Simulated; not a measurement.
# Structure of As

As, tetragonal, space group I4₁22 (No. 98); a = 3.836 Å and c = 10.833 Å. The picture shows the structure after relaxing cell and atoms with PBEsol.

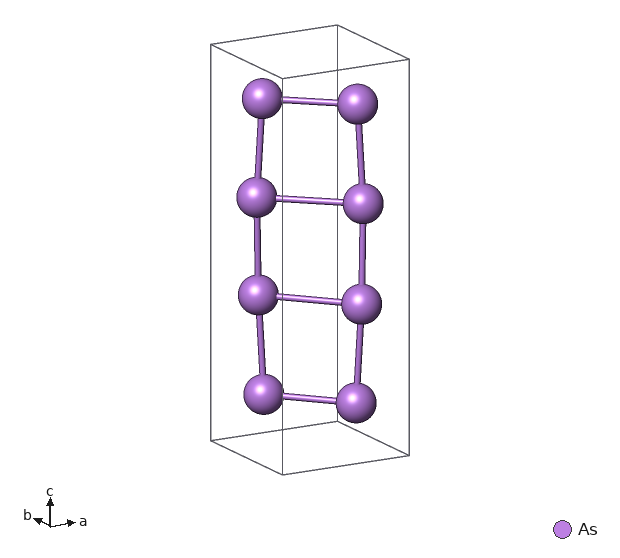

The frame is the conventional cell.

Around each As lie six As, at the corners of a distorted octahedron, four at 2.57–2.71 Å and two at 2.87 Å. The bonds link all atoms into one three-dimensional net.

With 8 formula units in a cell of 159.4 Å³ the density is 6.24 g/cm³. This is not the usual form of As, which has the space group R3̄m.

Run time: 2.5 min on 4 threads of Arm Neoverse V1, shared host (cell relaxation, PBEsol, As, 4 atoms, k-mesh 14×14×14, cutoff 420 eV).
